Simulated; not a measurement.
# BaTiO3: magnetic states

Aim, for BaTiO3: make a base run at the listed cell, then find which magnetic order is lowest, then follow the energy without spin against volume.

Computed with an electronic-structure code (DFT PBE+U, scalar-relativistic, plane waves, PAW, unless a step's input says otherwise).

### 1 The structure to begin with

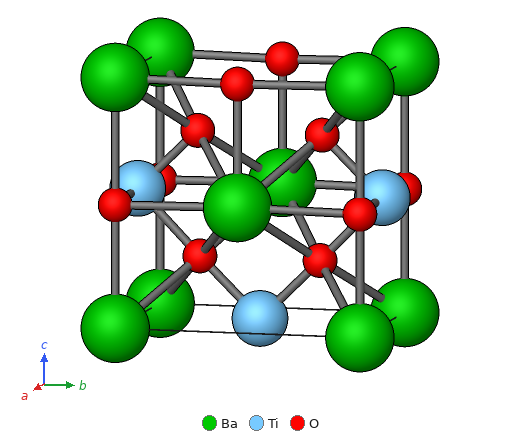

The starting structure, seen slightly off an axis (barium green, titanium blue, oxygen red). Atoms on the faces are drawn again on the opposite ones. The cell drawn here is the conventional one.

As a file:

```
CELL_PARAMETERS angstrom
3.98410 0.00000 0.00000
0.00000 2.83705 2.84580
0.00000 -2.83705 2.84580
ATOMIC_POSITIONS crystal
Ba 0.00000 0.00000 0.00000
Ti 0.50000 0.50790 0.50790
O 0.00000 0.49210 0.49210
O 0.50000 0.50251 0.99371
O 0.50000 0.99371 0.50251
```

Source of the structure: the Crystallography Open Database. It is taken as it stands there.

### 2 Probe: one point at the start

File input.yaml:

```yaml
crystal:
  lattice:
    - [3.9841, 0.0, 0.0]
    - [0.0, 2.83705, 2.8458]
    - [0.0, -2.83705, 2.8458]
  atoms:
    - { symbol: Ba, position: [0.0, 0.0, 0.0] }
    - { symbol: Ti, position: [0.5, 0.5079, 0.5079], spin: 1.0 }
    - { symbol: O, position: [0.0, 0.4921, 0.4921] }
    - { symbol: O, position: [0.5, 0.50251, 0.99371] }
    - { symbol: O, position: [0.5, 0.99371, 0.50251] }
basis:
  ecutwfc: 420
kpoints:
  mp_grid: { grid: [4, 4, 4] }
hamiltonian:
  xc: pbe
  hubbard: { sites: [{ species: Ti, l: d, u_eff: 4.0 }] }
scf:
  occupations: { method: gaussian, width: 0.1 }
output:
  forces: true
  stress: true
  eigenvalues: true
  populations: true
magnetization:
  spin_polarized: true
```

On the command line:

```
$ dft run input.yaml --threads 1 --pin off --max-ram 2560MiB --backend cpu --events-out ev --progress --plain --runs-dir out
```

Log, shortened:

```text
[...]
WARN: the starting moments were not kept: the SCF closed with an absolute magnetisation of 2.4e-6 μB, where they sum to 1 μB in size (1 site). That is at most 0.1 of that sum. Measured as dr2_m measures the in/out step, that magnetisation stands 1.3e-12 eV from none, at or under the [...]
SCF converged after 16 iterations
Magnetization: 0.0000 μB (20.0000 up, 20.0000 down)
Absolute magnetization: 0.0000 μB (∫|ρ↑−ρ↓|, with the PAW one-centre terms)
Spin contamination: 0.0000 ħ² per cell (⟨S²⟩ above its minimum at these occupations)
Per-site moments (μB) at R_I (Å): [(1.4960104118142345e-8, 1.1553449985), (7.117048782525664e-8, 0.8052931492784361), (-1.5310808806227958e-7, 0.8225574902691973), (-8.527363873585647e-8, 0.8052931492784361), (-8.527363868638318e-8, 0.8052931492784361)]
Free energy (F): -10156.088516 eV
[...]
E sigma→0 (E₀):  -10156.088516 eV
Fermi energy:    11.582600 eV
[...]
--- Forces (eV/Å), atoms counted from 1 ---
  atom   1  Ba    -0.00000000     0.00000000     0.09994493
  atom   2  Ti    -0.00000000     0.00000000     0.06848364
  atom   3  O     -0.00000000     0.00000000     0.08211298
  atom   4  O     -0.00000000    -0.04292440    -0.12527226
  atom   5  O     -0.00000000     0.04292440    -0.12527226
[...]
--- Stress (GPa, compression-positive) ---
        3.861070       0.000000       0.000000
        0.000000       3.204631      -0.000000
        0.000000      -0.000000       2.498642
  P = ⅓ Tr σ = 3.1881 GPa (31.881 kbar)
--- Band table (eV; the first three rows and the last of 42) ---
  k-point 0 ↑: bands = ["-47.2364", "-23.4096", "-23.4079", "-23.4029", "-14.2668", "-6.4639", "-5.6858", "-5.6694", "0.5210", "0.5291", "0.5518", "8.0316", "8.0401", "8.0461", "9.2625", "9.3038", "9.3114", "10.2123", "10.2286", "10.2554", "12.7232", "12.7476", "12.8017", "14.1608", [...]
Occupation matrices written to <dir>
--- Löwdin populations: 5 sites ---
  site symbol       q [e]    m [muB]
     0     Ba      8.2302     0.0000
     1     Ti     10.6176     0.0000
     2      O      6.9204    -0.0000
     3      O      6.9272    -0.0000
     4      O      6.9272    -0.0000
  spilling = 0.009433 (of n_electrons = 40.000000)
```

It took 8.6 s on 1 thread of Intel Xeon 6975P-C (Granite Rapids), shared host; peak memory 0.49 GiB.

By site:

| atom | Löwdin electrons |
| --- | --- |
| Ba1 | 8.23 |
| Ti2 | 10.62 |
| O3 | 6.92 |
| O4 | 6.93 |
| O5 | 6.93 |

The Löwdin counts miss 0.38 of the 40 electrons, which the atomic orbitals do not span, so they are no charges.

From the probe: pressure 3.2 GPa, largest force 0.13 eV/Å, gap on this mesh 2.28 eV. The gap decides the next run's mesh: 8×8×8 points and a smearing of 0.02 eV.

### 3 Base run on a denser mesh

File input.yaml:

```yaml
crystal:
  lattice:
    - [3.9841, 0.0, 0.0]
    - [0.0, 2.83705, 2.8458]
    - [0.0, -2.83705, 2.8458]
  atoms:
    - { symbol: Ba, position: [0.0, 0.0, 0.0] }
    - { symbol: Ti, position: [0.5, 0.5079, 0.5079] }
    - { symbol: O, position: [0.0, 0.4921, 0.4921] }
    - { symbol: O, position: [0.5, 0.50251, 0.99371] }
    - { symbol: O, position: [0.5, 0.99371, 0.50251] }
basis:
  ecutwfc: 420
kpoints:
  mp_grid: { grid: [8, 8, 8] }
hamiltonian:
  xc: pbe
  hubbard: { sites: [{ species: Ti, l: d, u_eff: 4.0 }] }
scf:
  occupations: { method: gaussian, width: 0.02 }
output:
  forces: true
  stress: true
  eigenvalues: true
  populations: true
```

On the command line:

```
$ dft run input.yaml --threads 1 --pin off --max-ram 2560MiB --backend cpu --events-out ev --progress --plain --runs-dir out
```

Log, shortened:

```text
Warning: RAYON_NUM_THREADS=1 ignored (pool sized by the plan → 1); use --threads N
Ba: projections on atomic orbitals take those of the free atom [Kr 4d10] 5s2 5p6 6s2, of charge +0.00 (hamiltonian.pseudopotentials.projection_atoms); the dataset's partial waves leave at most 9.7e-6 of an orbital's norm unspanned inside its sphere
Ti: projections on atomic orbitals take those of the free atom [Ne] 3s2 3p6 3d2 4s2, of charge +0.00 (hamiltonian.pseudopotentials.projection_atoms); the dataset's partial waves leave at most 4.1e-7 of an orbital's norm unspanned inside its sphere
O: projections on atomic orbitals take those of the free atom [He] 2s2 2p4, of charge +0.00 (hamiltonian.pseudopotentials.projection_atoms); the dataset's partial waves leave at most 1.9e-8 of an orbital's norm unspanned inside its sphere
[...]
Pseudopotentials: kind: paw
[...]
SCF converged after 10 iterations
Free energy (F): -10156.101574 eV
[...]
E sigma→0 (E₀):  -10156.101574 eV
Fermi energy:    11.586402 eV
[...]
--- Forces (eV/Å), atoms counted from 1 ---
  atom   1  Ba    -0.00000000     0.00000000     0.09799591
  atom   2  Ti    -0.00000000     0.00000000     0.01068720
  atom   3  O     -0.00000000     0.00000000     0.10586868
  atom   4  O     -0.00000000    -0.04949537    -0.10727857
  atom   5  O     -0.00000000     0.04949537    -0.10727857
[...]
--- Stress (GPa, compression-positive) ---
        3.854553       0.000000       0.000000
        0.000000       3.170534      -0.000000
        0.000000      -0.000000       2.467595
  P = ⅓ Tr σ = 3.1642 GPa (31.642 kbar)
--- Band table (eV; the first three rows and the last of 105) ---
[... band rows left out ...]
[...]
Occupation matrices written to <dir>
--- Löwdin populations: 5 sites ---
  site symbol       q [e]
     0     Ba      8.2303
     1     Ti     10.6193
     2      O      6.9200
     3      O      6.9265
     4      O      6.9265
  spilling = 0.009435 (of n_electrons = 40.000000)
```

It took 15 s on 1 thread of Intel Xeon 6975P-C (Granite Rapids), shared host; peak memory 0.58 GiB.

Per atom:

| atom | Löwdin electrons |
| --- | --- |
| Ba1 | 8.23 |
| Ti2 | 10.62 |
| O3 | 6.92 |
| O4 | 6.93 |
| O5 | 6.93 |

The Löwdin counts miss 0.38 of the 40 electrons, which the atomic orbitals do not span, so they are no charges.

Result: -2031.2203 eV/atom at zero smearing, pressure 3.16 GPa, largest force 0.118 eV/Å and a gap of 2.30 eV on the mesh.

### 4 Start: large parallel starting moments

Edit input.yaml of step 3 so:

```diff
@@ -7,3 +7,3 @@
     - { symbol: Ba, position: [0.0, 0.0, 0.0] }
-    - { symbol: Ti, position: [0.5, 0.5079, 0.5079] }
+    - { symbol: Ti, position: [0.5, 0.5079, 0.5079], spin: 2.5 }
     - { symbol: O, position: [0.0, 0.4921, 0.4921] }
@@ -25 +25,3 @@
   populations: true
+magnetization:
+  spin_polarized: true
```

On the command line:

```
$ dft run input.yaml --threads 1 --pin off --max-ram 2560MiB --backend cpu --events-out ev --progress --plain --runs-dir out
```

Log, shortened:

```text
Warning: where an SCF of this run starts from atoms to list the orders of its open shells, Ti (site 1, from 0) starts with 2.00 μB on its 3d shell, in the place of the 2.50 μB that the deck gives it: its open shells can hold no more by Hund's first rule. To start from spheres of the given [...]
Warning: RAYON_NUM_THREADS=1 ignored (pool sized by the plan → 1); use --threads N
Ba: projections on atomic orbitals take those of the free atom [Kr 4d10] 5s2 5p6 6s2, of charge +0.00 (hamiltonian.pseudopotentials.projection_atoms); the dataset's partial waves leave at most 9.7e-6 of an orbital's norm unspanned inside its sphere
Ti: projections on atomic orbitals take those of the free atom [Ne] 3s2 3p6 3d2 4s2, of charge +0.00 (hamiltonian.pseudopotentials.projection_atoms); the dataset's partial waves leave at most 4.1e-7 of an orbital's norm unspanned inside its sphere
O: projections on atomic orbitals take those of the free atom [He] 2s2 2p4, of charge +0.00 (hamiltonian.pseudopotentials.projection_atoms); the dataset's partial waves leave at most 1.9e-8 of an orbital's norm unspanned inside its sphere
[...]
Pseudopotentials: kind: paw
[...]
WARN: the starting moments were not kept: the SCF closed with an absolute magnetisation of 5.0e-6 μB, where they sum to 2.5 μB in size (1 site). That is at most 0.1 of that sum. Measured as dr2_m measures the in/out step, that magnetisation stands 5.1e-12 eV from none, at or under the [...]
Per-site moments (μB) at R_I (Å): [(4.555589988862091e-8, 1.1553449985), (5.200336332374266e-7, 0.8052931492784361), (-3.655876890819303e-7, 0.8225574902691973), (-4.6775886885003057e-7, 0.8052931492784361), (-4.6775886903953624e-7, 0.8052931492784361)]
Free energy (F): -10156.101574 eV
[...]
E sigma→0 (E₀):  -10156.101574 eV
Fermi energy:    11.586417 eV
[...]
--- Forces (eV/Å), atoms counted from 1 ---
  atom   1  Ba    -0.00000000     0.00000000     0.09799646
  atom   2  Ti    -0.00000000     0.00000000     0.01068529
  atom   3  O     -0.00000000     0.00000000     0.10586889
  atom   4  O     -0.00000000    -0.04949709    -0.10727664
  atom   5  O     -0.00000000     0.04949709    -0.10727664
[...]
--- Stress (GPa, compression-positive) ---
        3.854634       0.000000       0.000000
        0.000000       3.170547      -0.000000
        0.000000      -0.000000       2.467603
  P = ⅓ Tr σ = 3.1643 GPa (31.643 kbar)
--- Band table (eV; the first three rows and the last of 210) ---
[... band rows left out ...]
[...]
Occupation matrices written to <dir>
--- Löwdin populations: 5 sites ---
  site symbol       q [e]    m [muB]
     0     Ba      8.2303     0.0000
     1     Ti     10.6193     0.0000
     2      O      6.9200    -0.0000
     3      O      6.9265    -0.0000
     4      O      6.9265    -0.0000
  spilling = 0.009435 (of n_electrons = 40.000000)
```

Run time: 70 s. Hardware: 1 thread of Intel Xeon 6975P-C (Granite Rapids), shared host; peak memory 1.2 GiB.

This run gives -2031.2203 eV/atom at zero smearing, pressure 3.16 GPa, largest force 0.118 eV/Å and a gap of 2.30 eV on the mesh. The moments have vanished. The log warns that the starting moments were lost.

### 5 Start: antiferromagnetic, doubled cell, propagation vector (0, 0, 1/2)

File input.yaml:

```yaml
crystal:
  lattice:
    - [3.9841, 0.0, 0.0]
    - [0.0, 2.83705, 2.8458]
    - [0.0, -5.6741, 5.6916]
  atoms:
    - { symbol: Ba, position: [0.0, 0.0, 0.0] }
    - { symbol: Ti, position: [0.5, 0.5079, 0.25395], spin: 1.0 }
    - { symbol: O, position: [0.0, 0.4921, 0.24605] }
    - { symbol: O, position: [0.5, 0.50251, 0.496855] }
    - { symbol: O, position: [0.5, 0.99371, 0.251255] }
    - { symbol: Ba, position: [0.0, 0.0, 0.5] }
    - { symbol: Ti, position: [0.5, 0.5079, 0.75395], spin: -1.0 }
    - { symbol: O, position: [0.0, 0.4921, 0.74605] }
    - { symbol: O, position: [0.5, 0.50251, 0.996855] }
    - { symbol: O, position: [0.5, 0.99371, 0.751255] }
basis:
  ecutwfc: 420
kpoints:
  mp_grid: { grid: [8, 8, 4] }
hamiltonian:
  xc: pbe
  hubbard: { sites: [{ species: Ti, l: d, u_eff: 4.0 }] }
scf:
  occupations: { method: gaussian, width: 0.02 }
output:
  forces: true
  stress: true
  eigenvalues: true
  populations: true
magnetization:
  spin_polarized: true
```

On the command line:

```
$ dft run input.yaml --threads 1 --pin off --max-ram 2560MiB --backend cpu --events-out ev --progress --plain --runs-dir out
```

Log, shortened:

```text
Warning: RAYON_NUM_THREADS=1 ignored (pool sized by the plan → 1); use --threads N
Ba: projections on atomic orbitals take those of the free atom [Kr 4d10] 5s2 5p6 6s2, of charge +0.00 (hamiltonian.pseudopotentials.projection_atoms); the dataset's partial waves leave at most 9.7e-6 of an orbital's norm unspanned inside its sphere
Ti: projections on atomic orbitals take those of the free atom [Ne] 3s2 3p6 3d2 4s2, of charge +0.00 (hamiltonian.pseudopotentials.projection_atoms); the dataset's partial waves leave at most 4.1e-7 of an orbital's norm unspanned inside its sphere
O: projections on atomic orbitals take those of the free atom [He] 2s2 2p4, of charge +0.00 (hamiltonian.pseudopotentials.projection_atoms); the dataset's partial waves leave at most 1.9e-8 of an orbital's norm unspanned inside its sphere
[...]
Pseudopotentials: kind: paw
Pseudopotential: Ba, paw, valence charge 10, recommended cutoff 420 eV (normal), Ba.paw
Pseudopotential: Ti, paw, valence charge 12, recommended cutoff 420 eV (normal), Ti.paw
[...]
WARN: the starting moments were not kept: the SCF closed with an absolute magnetisation of 3.3e-6 μB, where they sum to 2 μB in size (2 sites). That is at most 0.1 of that sum. Measured as dr2_m measures the in/out step, that magnetisation stands 1.4e-12 eV from none, at or under the [...]
  atom   2  Ti    -0.00000000    -0.00000004     0.01068161
  atom   3  O      0.00000000     0.00000001     0.10586940
  atom   4  O     -0.00000000    -0.04949807    -0.10727540
  atom   5  O     -0.00000000     0.04949814    -0.10727534
  atom   6  Ba     0.00000000     0.00000000     0.09799763
  atom   7  Ti    -0.00000000    -0.00000004     0.01068161
  atom   8  O      0.00000000     0.00000001     0.10586940
[...]
--- Stress (GPa, compression-positive) ---
        3.854620       0.000000       0.000000
        0.000000       3.170555       0.000000
        0.000000       0.000000       2.467613
  P = ⅓ Tr σ = 3.1643 GPa (31.643 kbar)
--- Band table (eV; the first three rows and the last of 180) ---
[...]
Occupation matrices written to <dir>
--- Löwdin populations: 10 sites ---
  site symbol       q [e]    m [muB]
     0     Ba      8.2303     0.0000
     1     Ti     10.6193    -0.0000
     2      O      6.9200    -0.0000
     3      O      6.9265     0.0000
     4      O      6.9265    -0.0000
     5     Ba      8.2303    -0.0000
     6     Ti     10.6193     0.0000
     7      O      6.9200     0.0000
     8      O      6.9265    -0.0000
     9      O      6.9265     0.0000
  spilling = 0.009435 (of n_electrons = 80.000000)
```

Wall time 2.7 min (1 thread of Intel Xeon 6975P-C (Granite Rapids), shared host); peak memory 1.4 GiB.

This run gives -2031.2203 eV/atom at zero smearing, pressure 3.16 GPa, largest force 0.118 eV/Å and a gap of 2.30 eV on the mesh. The moments have vanished. The log warns that the starting moments were lost.

### 6 The magnetic starts in order of energy

All runs keep the base geometry. A propagation vector, in units of the reciprocal vectors, doubles the cell. Energies are extrapolated to zero smearing. The moments by site are integrated in spheres around the atoms, sized by the neighbour distance.

| start | ends | energy above the lowest (meV/atom) | site moments (μB) | gap on the mesh (eV) | pressure (GPa) | CPU time |
| --- | --- | --- | --- | --- | --- | --- |
| no spin | non-magnetic (imposed) | 0.00 | none | 2.30 | 3.2 | 15 s |
| large parallel starting moments | non-magnetic | 0.00 | none over 0.05 | 2.30 | 3.2 | 70 s |
| antiferromagnetic, doubled cell, propagation vector (0, 0, 1/2) | non-magnetic | 0.00 | none over 0.05 | 2.30 | 3.2 | 2.7 min |

(Continued in part 2 of 2.)
